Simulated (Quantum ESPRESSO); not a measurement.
# ZnGa₂Se₄: crystal structure

ZnGa₂Se₄ in the tetragonal space group I4̄, a = 5.621 Å and c = 11.065 Å. Cell and atoms were relaxed with PBE in Quantum ESPRESSO.

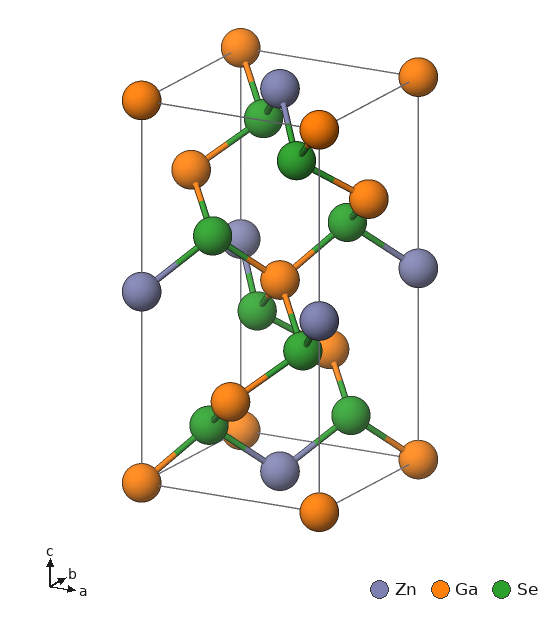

The picture shows more atoms than one cell owns: a corner is shared by eight cells, an edge by four and a face by two. That gives:

```
element        place  drawn  share of each  atoms
     Zn   on an edge      4            1/4      1
     Zn    on a face      2            1/2      1
     Ga  at a corner      8            1/8      1
     Ga    on a face      4            1/2      2
     Ga       inside      1              1      1
     Se       inside      8              1      8
```

So the cell holds 2 Zn, 4 Ga and 8 Se, which is two formula units of ZnGa₂Se₄.

Its volume is 349.63 Å³ and the atoms in it weigh 1041.42 u, so the density is 1041.42 × 1.6605 / 349.63 = 4.95 g/cm³.

The structure is taken as given: this run doesn't tell whether it is the form that the compound takes at room conditions.

Cost of the run (Quantum ESPRESSO's pw.x, cell relaxation, PBE, ZnGa2Se4, 7 atoms, k-mesh 6×6×6, cutoff 884.4 eV): 24 min of wall time on 4 MPI ranks of Arm Neoverse V1, shared host.

[This study's Quantum ESPRESSO runs used version 7.5.]
